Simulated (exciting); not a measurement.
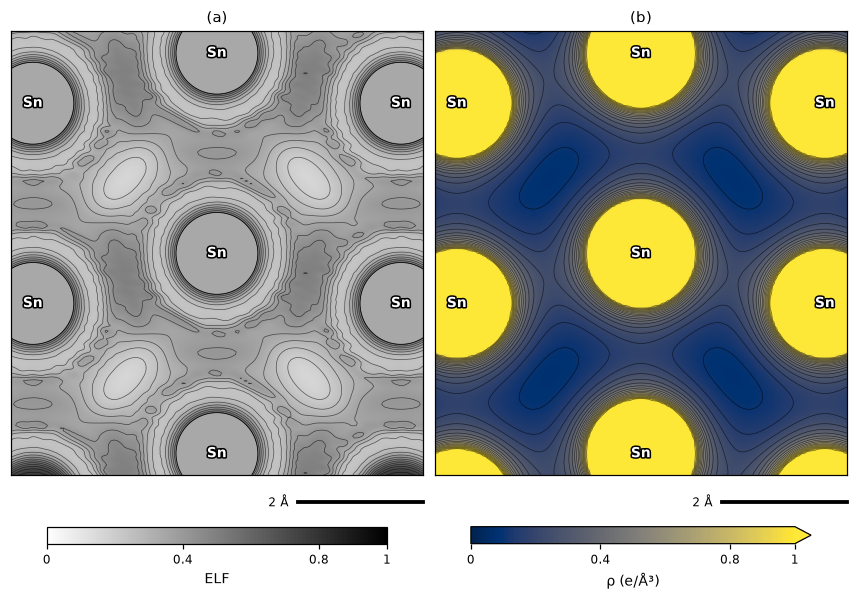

The picture shows: Sn. (a) electron localisation function; (b) electron density on the (010) plane of the conventional cell. Grey discs cover the atomic cores in the ELF map.

Space group I4₁/amd; a structure from a database of computed crystals, not necessarily the ambient phase.

These are results of exciting, Kohn-Sham DFT of a periodic cell, PBE (libxc) with TS, all-electron LAPW+lo, shipped species files, not measurements.

```yaml
crystal:
  lattice:
    - [5.88028, 0.00000, 0.00000]
    - [0.00000, 5.88028, 0.00000]
    - [0.00000, 0.00000, 3.19860]
  atoms:
    - { symbol: Sn, position: [0.00000, 0.00000, 0.00000] }
    - { symbol: Sn, position: [0.50000, 0.50000, 0.50000] }
    - { symbol: Sn, position: [0.00000, 0.50000, 0.25000] }
    - { symbol: Sn, position: [0.50000, 0.00000, 0.75000] }
```

> What does the map show?

Atoms in the plane: Sn. Sn–Sn (3.05 Å): the density is about 0.24 e/Å³ at the midpoint; the ELF is about 0.50 at the midpoint: no localised pair shows between them. Sn–Sn (3.20 Å): ρ at the midpoint is about 0.19 e/Å³; the ELF is about 0.40 at the midpoint (no shared electron pair shows on this line). Between the atoms the lowest density in this plane is 0.08 e/Å³.

Timing: the exciting run behind this (2 atoms in its input) took 4.8 min on one thread of Arm Neoverse V1. Launch command: `OMP_NUM_THREADS=1 exciting_smp`. The host was shared, so the time is rough.
